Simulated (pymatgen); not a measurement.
# BeI₂: X-ray and neutron lines compared

BeI₂, orthorhombic, space group Ibam (No. 72), with a = 6.025 Å, b = 11.316 Å and c = 6.035 Å. The two patterns below are simulations from the same structure, for Co Kα radiation (1.7903 Å) and neutrons of 1.622 Å (without magnetic scattering). The axis d doesn’t depend on the wavelength, so lines of the same planes stand at the same place.

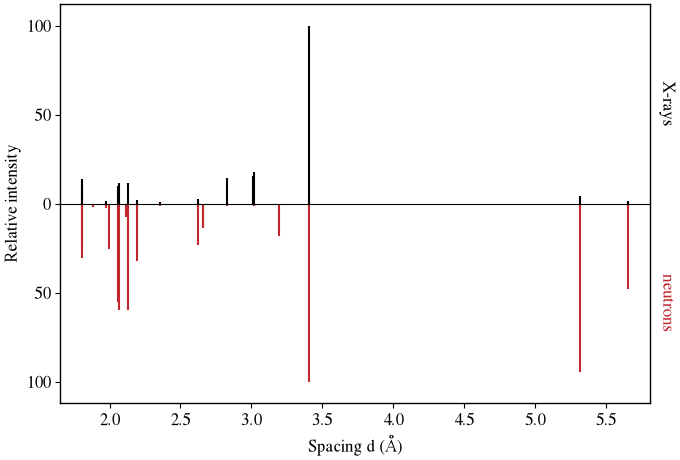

(121), at d = 3.405 Å, is the strongest line with both in the range shown. (110) goes from 4 % with X-rays to 94 % with neutrons. X-rays scatter from electrons, so I with 53 of them outweighs Be with 4, and the atoms' scattering falls off towards small d. Neutrons scatter from nuclei, without such a fall-off, and with scattering lengths that have nothing to do with the number of electrons: 5.3 fm for I and 7.8 fm for Be. The X-ray pattern was computed with B factors of 1.0 to 1.8 Å², the neutron pattern with the atoms at rest. Both patterns are scaled to their strongest line in the range shown; lines under about 0.5 % are missing.

Run times and hardware (pymatgen, BeI2), all on 1 thread of Arm Neoverse V1, shared host:

| run | wall time |
| --- | --- |
| X-ray powder pattern | 1.5 s |
| neutron powder pattern | 1.5 s |
